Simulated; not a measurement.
# Atoms in La₂Fe₂Se₂O₃

La₂Fe₂Se₂O₃, tetragonal, space group I4/mmm (No. 139), with a = 4.039 Å and c = 18.357 Å. Cell and atoms were relaxed with PBE with D3(BJ) dispersion.

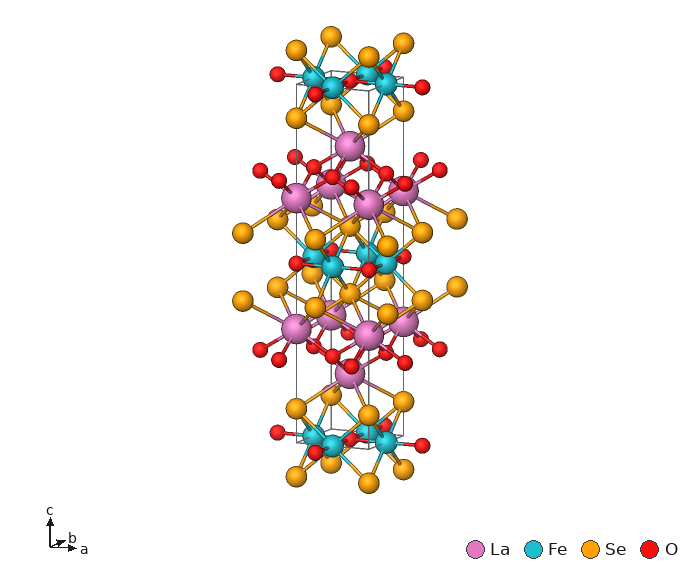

The frame is the conventional cell. Atoms beyond the cell are drawn where they complete the neighbours of those inside.

Each La has four O and four Se neighbours, four at 2.37 Å and four at 3.28 Å, at the corners of a distorted square antiprism. Each Fe has four Se and two O neighbours, two at 2.02 Å and four at 2.66 Å, at the corners of a distorted octahedron. Each Se is bound to four Fe and four La. The bonds link all atoms into one three-dimensional net.

With 2 formula units in a cell of 299.4 Å³ the density is 6.60 g/cm³.

Cost of the run (cell relaxation, PBE+D3(BJ), spin-polarised, La2Fe2Se2O3, 9 atoms, k-mesh 6×6×6, cutoff 420 eV): 2.1 min of wall time on 8 threads of Intel Xeon at 2.70GHz, shared host.
